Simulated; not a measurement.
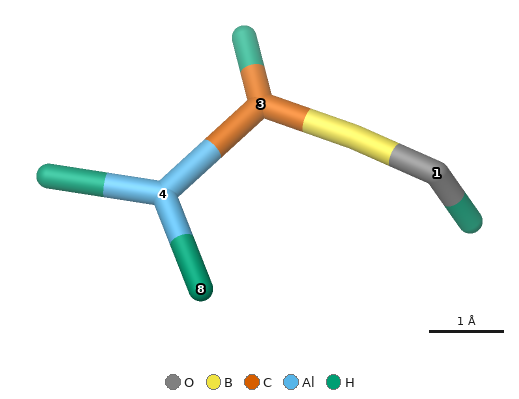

The structure as given in the input (stick view, seen at a tilt; atoms are numbered from 1 in the order of the input). Sticks mark near contacts. Bond lengths as drawn: Al–C 1.91 Å, Al–H 1.60 to 1.61 Å, B–C 1.40 Å, B–O 1.32 Å, C–H 1.10 Å and H–O 0.98 Å.

# Geometry relaxation of CH4AlBO

System: CH4AlBO.
Method: RKS PBE0-D4/def2-TZVP.

Figures and captions count atoms from 1; the log counts them from 0 in places.

## The input
```yaml
crystal:
  periodic: [false, false, false]
  atoms:
    - {symbol: O, position_ang: [-1.184326, 1.292460, -1.469655]}
    - {symbol: B, position_ang: [-0.412981, 1.024841, -0.427905]}
    - {symbol: C, position_ang: [0.445751, 0.610630, 0.597746]}
    - {symbol: Al, position_ang: [0.734789, -1.277593, 0.465537]}
    - {symbol: H, position_ang: [-2.144677, 1.225674, -1.314535]}
    - {symbol: H, position_ang: [0.910283, 1.239946, 1.368960]}
    - {symbol: H, position_ang: [1.696462, -2.058066, 1.482786]}
    - {symbol: H, position_ang: [-0.045300, -2.057889, -0.702936]}
basis:
  gaussian: {orbitals: def2-TZVP}
hamiltonian: {xc: pbe0, dispersion: d4}
relax: {f_tol: 0.005, max_steps: 200}
```

Run as:
```bash
dft run in.yaml --threads 2 --pin off --events-out ev --progress --plain --max-ram 4352MiB
```

## Log
```
Functional definition: PBE0
  name "PBE0"
  cite "Adamo & Barone, J. Chem. Phys. 110, 6158 (1999) doi:10.1063/1.478522"
  cite "Perdew, Burke & Ernzerhof, Phys. Rev. Lett. 77, 3865 (1996) doi:10.1103/PhysRevLett.77.3865"
  parent pbe
  parameter a = 0.25
  parameter kappa = 0.804
  parameter beta = 0.06672455060314922
  exchange = (1 - a)*pbe_x(kappa = kappa, mu = beta*pi^2/3) + a*exact_x
  correlation = pbe_c(beta = beta)
955 factors; their error is unknown
mean field evaluation 1: about -10406.2875 eV, gradient 6.9e1 eV
mean field evaluation 2: about -10395.7011 eV, gradient 8.7e1 eV
mean field evaluation 4: about -10416.2762 eV, gradient 5.1e0 eV
mean field evaluation 8: about -10416.3278 eV, gradient 6.8e-2 eV
mean field evaluation 16: about -10416.3455 eV, gradient 2.1e-5 eV
mean field -10416.34546344 eV, -382.7936353288 hartree, gradient 2.1e-5 eV, S^2 0.000000; 0 other end points of the search recorded, 0 dependent functions left out
the calculation of the forces begins
reference -10416.34549732 eV, -382.7936365740 hartree; 18, 18 occupied and 136, 136 virtual orbitals, 955 factors
relax step   1: F+E_penalty+E_count = -10416.46358413 eV  Δ(F+E_penalty+E_count) = +0.000e0 eV  max|allowed force component| = 6.423e-1 eV/Å  Δτ_max = 0.0000 Å  (27 SCF iters, accepted)
these checks for a lower state are left out or cut short: starts, cluster_reference, orbital_swaps, neighbouring_geometries, increment
955 factors; their error is unknown
mean field -10416.36725919 eV, -382.7944363080 hartree, gradient 1.5e-5 eV, S^2 0.000000; 0 other end points of the search recorded, 0 dependent functions left out
the calculation of the forces begins
reference -10416.36729304 eV, -382.7944375519 hartree; 18, 18 occupied and 136, 136 virtual orbitals, 955 factors
relax step   2: F+E_penalty+E_count = -10416.48577360 eV  Δ(F+E_penalty+E_count) = -2.219e-2 eV  max|allowed force component| = 1.857e-1 eV/Å  Δτ_max = 0.0222 Å  (32 SCF iters, accepted)
these checks for a lower state are left out or cut short: starts, cluster_reference, orbital_swaps, neighbouring_geometries, increment
955 factors; their error is unknown
mean field -10416.36895197 eV, -382.7944985166 hartree, gradient 1.5e-5 eV, S^2 0.000000; 0 other end points of the search recorded, 0 dependent functions left out
the calculation of the forces begins
reference -10416.36898581 eV, -382.7944997600 hartree; 18, 18 occupied and 136, 136 virtual orbitals, 955 factors
relax step   3: F+E_penalty+E_count = -10416.48760023 eV  Δ(F+E_penalty+E_count) = -1.827e-3 eV  max|allowed force component| = 5.797e-2 eV/Å  Δτ_max = 0.0099 Å  (33 SCF iters, accepted)
these checks for a lower state are left out or cut short: starts, cluster_reference, orbital_swaps, neighbouring_geometries, increment
955 factors; their error is unknown
mean field evaluation 32: about -10416.3522 eV, gradient 8.4e-1 eV
mean field -10416.36925442 eV, -382.7945096311 hartree, gradient 1.5e-5 eV, S^2 0.000000; 0 other end points of the search recorded, 0 dependent functions left out
the calculation of the forces begins
reference -10416.36928826 eV, -382.7945108750 hartree; 18, 18 occupied and 136, 136 virtual orbitals, 955 factors
relax step   4: F+E_penalty+E_count = -10416.48779802 eV  Δ(F+E_penalty+E_count) = -1.978e-4 eV  max|allowed force component| = 8.535e-2 eV/Å  Δτ_max = 0.0117 Å  (32 SCF iters, accepted)
these checks for a lower state are left out or cut short: starts, cluster_reference, orbital_swaps, neighbouring_geometries, increment
955 factors; their error is unknown
mean field -10416.36881260 eV, -382.7944933947 hartree, gradient 1.5e-5 eV, S^2 0.000000; 0 other end points of the search recorded, 0 dependent functions left out
the calculation of the forces begins
reference -10416.36884645 eV, -382.7944946387 hartree; 18, 18 occupied and 136, 136 virtual orbitals, 955 factors
relax step   5: F+E_penalty+E_count = -10416.48732818 eV  Δ(F+E_penalty+E_count) = +4.698e-4 eV  max|allowed force component| = 3.425e-2 eV/Å  Δτ_max = 0.0255 Å  (31 SCF iters, rejected (line search))
these checks for a lower state are left out or cut short: starts, cluster_reference, orbital_swaps, neighbouring_geometries, increment
955 factors; their error is unknown
mean field -10416.36945398 eV, -382.7945169649 hartree, gradient 1.5e-5 eV, S^2 0.000000; 0 other end points of the search recorded, 0 dependent functions left out
the calculation of the forces begins
reference -10416.36948784 eV, -382.7945182091 hartree; 18, 18 occupied and 136, 136 virtual orbitals, 955 factors
relax step   6: F+E_penalty+E_count = -10416.48797559 eV  Δ(F+E_penalty+E_count) = -1.776e-4 eV  max|allowed force component| = 4.313e-3 eV/Å  Δτ_max = 0.0081 Å  (32 SCF iters, accepted)
955 factors; their error is unknown
mean field evaluation 64: about -10416.3695 eV, gradient 3.3e-2 eV
```

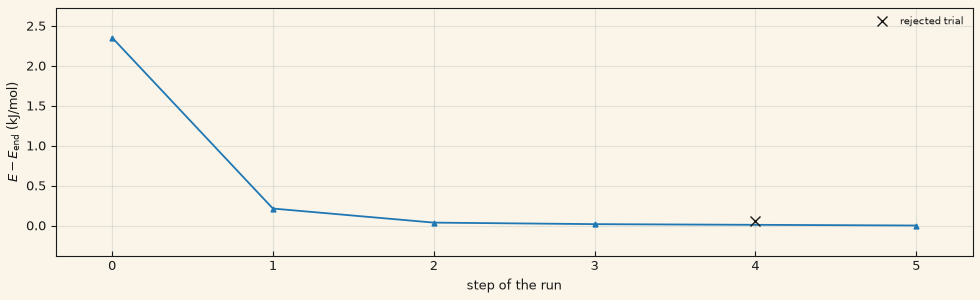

Progress of the relaxation, step by step (the first geometry is step 0 here and step 1 in the log).

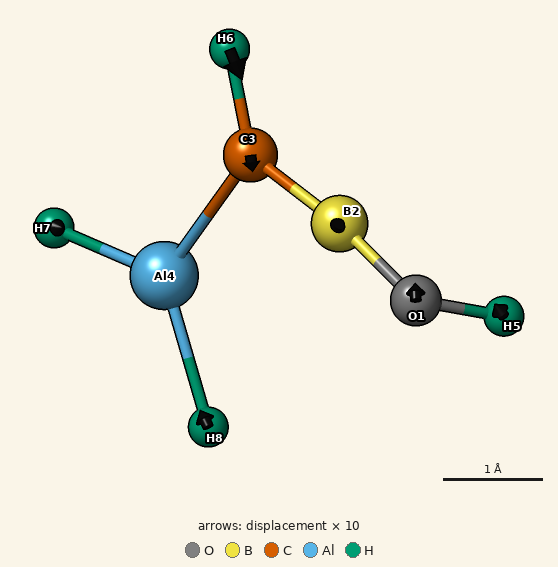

The starting structure with the displacements as black arrows, magnified 10 times (ball-and-stick view, seen at a tilt). The two geometries are laid on each other by the best rigid fit. Over 5 geometry steps the energy falls by 2.35 kJ/mol. Largest force component: 0.64 eV/Å at the start, 0.0043 eV/Å at the end. The line search rejected the trial step at point 4 (counted from 0) and went back. H6 moves most after the best rigid fit: 0.035 Å. Largest moves by element: H 0.035 Å, O 0.020 Å, C 0.018 Å, B 0.014 Å, Al 0.006 Å. Among the contacts that change: B2–C3 1.400 → 1.383 Å, C3–H6 1.098 → 1.082 Å, Al4–H7 1.603 → 1.587 Å, C3–Al4 1.915 → 1.899 Å. (Atoms are counted from 1 in the order of the input.)

```
mean field -10416.36945398 eV, -382.7945169649 hartree, gradient 6.7e-5 eV, S^2 0.000000; 1 other end points of the search recorded, 0 dependent functions left out
the calculation of the forces begins
reference -10416.36948784 eV, -382.7945182091 hartree; 18, 18 occupied and 136, 136 virtual orbitals, 955 factors
Total energy: -10416.48800944 eV, -382.7988737979 hartree
Atom 0 at    -1.180860     1.298312    -1.450964 Å, force     0.004312     0.001092     0.002824 eV/Å
Atom 1 at    -0.412190     1.011605    -0.423834 Å, force    -0.001706    -0.000595    -0.000601 eV/Å
Atom 2 at     0.439109     0.599686     0.585434 Å, force    -0.002631     0.004011    -0.000273 eV/Å
Atom 3 at     0.736693    -1.272567     0.468684 Å, force    -0.000268     0.000326    -0.000210 eV/Å
Atom 4 at    -2.130274     1.237834    -1.312253 Å, force    -0.003026     0.000327    -0.001294 eV/Å
Atom 5 at     0.890260     1.224546     1.344742 Å, force     0.001954    -0.003375    -0.001096 eV/Å
Atom 6 at     1.691554    -2.045374     1.473853 Å, force     0.000612     0.000677     0.000805 eV/Å
Atom 7 at    -0.034291    -2.054040    -0.685664 Å, force     0.000752    -0.002463    -0.000155 eV/Å
Dipole moment:    -0.508717     0.310959    -0.089451 e Å
```

## Trajectory as extended XYZ (Å, eV, eV/Å), 6 frames, from step=1 to step=6
```
8
Properties=species:S:1:pos:R:3:forces:R:3 step=1 energy=-10416.46358
O    -1.1843    1.2925   -1.4697   -0.3897  -0.1146   0.4683
B    -0.4130    1.0248   -0.4279    0.2583  -0.1646   0.2572
C     0.4458    0.6106    0.5977   -0.2243   0.2823  -0.2350
Al    0.7348   -1.2776    0.4655    0.0058   0.0809   0.0379
H    -2.1447    1.2257   -1.3145    0.6423   0.0467  -0.1120
H     0.9103    1.2399    1.3690   -0.2594  -0.3110  -0.4167
H     1.6965   -2.0581    1.4828   -0.1239   0.0875  -0.1373
H    -0.0453   -2.0579   -0.7029    0.0909   0.0928   0.1375
8
Properties=species:S:1:pos:R:3:forces:R:3 step=2 energy=-10416.48577
O    -1.1793    1.2916   -1.4589   -0.1050  -0.0328   0.1857
B    -0.4095    1.0195   -0.4241    0.0647  -0.0655   0.0179
C     0.4432    0.6076    0.5895   -0.0551   0.0520  -0.0504
Al    0.7337   -1.2720    0.4667   -0.0060   0.0866   0.0112
H    -2.1298    1.2199   -1.3070    0.1680   0.0234  -0.0571
H     0.8959    1.2318    1.3541   -0.0599  -0.0838  -0.1054
H     1.6867   -2.0517    1.4709   -0.0147   0.0133  -0.0141
H    -0.0409   -2.0466   -0.6912    0.0080   0.0068   0.0122
8
Properties=species:S:1:pos:R:3:forces:R:3 step=3 energy=-10416.48760
O    -1.1777    1.2904   -1.4543   -0.0031  -0.0007   0.0580
B    -0.4112    1.0139   -0.4217    0.0108  -0.0159  -0.0446
C     0.4374    0.6033    0.5899    0.0100  -0.0013  -0.0016
Al    0.7337   -1.2696    0.4668   -0.0057   0.0144   0.0051
H    -2.1257    1.2261   -1.3067   -0.0153   0.0102  -0.0298
H     0.8953    1.2271    1.3454   -0.0004   0.0001   0.0129
H     1.6862   -2.0458    1.4712    0.0043  -0.0018   0.0007
H    -0.0380   -2.0454   -0.6905   -0.0005  -0.0050  -0.0008
8
Properties=species:S:1:pos:R:3:forces:R:3 step=4 energy=-10416.48780
O    -1.1804    1.3005   -1.4491    0.0853  -0.0051   0.0064
B    -0.4123    1.0129   -0.4214   -0.0332   0.0069  -0.0436
C     0.4372    0.5996    0.5879    0.0255  -0.0057   0.0082
Al    0.7361   -1.2726    0.4684   -0.0062   0.0161   0.0020
H    -2.1283    1.2302   -1.3144   -0.0768   0.0026   0.0104
H     0.8936    1.2260    1.3423    0.0008  -0.0026   0.0171
H     1.6901   -2.0459    1.4732    0.0056  -0.0041   0.0027
H    -0.0360   -2.0507   -0.6869   -0.0011  -0.0082  -0.0032
8
Properties=species:S:1:pos:R:3:forces:R:3 step=5 energy=-10416.48733 accepted=F
O    -1.1824    1.2915   -1.4530    0.0160   0.0282  -0.0149
B    -0.4102    1.0072   -0.4282   -0.0306   0.0061  -0.0073
C     0.4440    0.5989    0.5793   -0.0166  -0.0037   0.0343
Al    0.7402   -1.2733    0.4687   -0.0026  -0.0100  -0.0017
H    -2.1318    1.2546   -1.3076   -0.0030  -0.0206   0.0034
H     0.8785    1.2234    1.3484    0.0298   0.0033  -0.0139
H     1.6947   -2.0449    1.4745    0.0031  -0.0002   0.0056
H    -0.0330   -2.0575   -0.6821    0.0038  -0.0032  -0.0054
8
Properties=species:S:1:pos:R:3:forces:R:3 step=6 energy=-10416.48798
O    -1.1809    1.2983   -1.4510    0.0043   0.0011   0.0028
B    -0.4122    1.0116   -0.4238   -0.0017  -0.0006  -0.0006
C     0.4391    0.5997    0.5854   -0.0026   0.0040  -0.0003
Al    0.7367   -1.2726    0.4687   -0.0003   0.0003  -0.0002
H    -2.1303    1.2378   -1.3123   -0.0030   0.0003  -0.0013
H     0.8903    1.2245    1.3447    0.0020  -0.0034  -0.0011
H     1.6916   -2.0454    1.4739    0.0006   0.0007   0.0008
H    -0.0343   -2.0540   -0.6857    0.0008  -0.0025  -0.0002
```

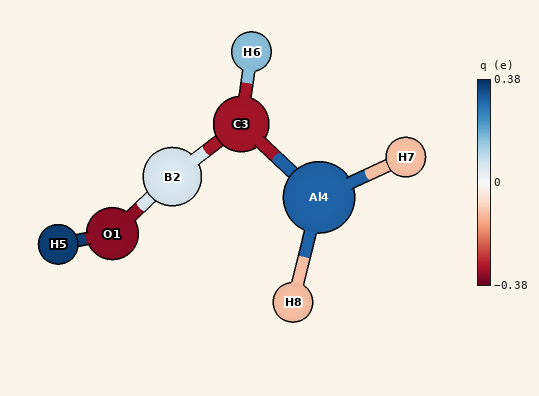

Mulliken charges, as the colour of each atom (ball-and-stick view, seen at an oblique angle; atoms are numbered from 1 in the order of the input). By element: O −0.34, B +0.06, C −0.32, Al +0.31 and H −0.11 to +0.36 e.

## Key numbers

| quantity | value |
| --- | --- |
| outcome | converged |
| total energy | −10416.4880 eV |
| mean-field energy | −10416.3695 eV |
| dispersion energy | −0.1185 eV |
| SCF solution under orbital rotations | stable |
| largest force (length of the vector) at the end | 0.005 eV/Å |
| dipole moment | 2.90 D |
| hardware | 2 threads of Arm Neoverse V1, 23 GiB of memory available, shared host |
| wall time | 21 s (CPU time 39 s) |
| peak memory | 0.29 GiB |
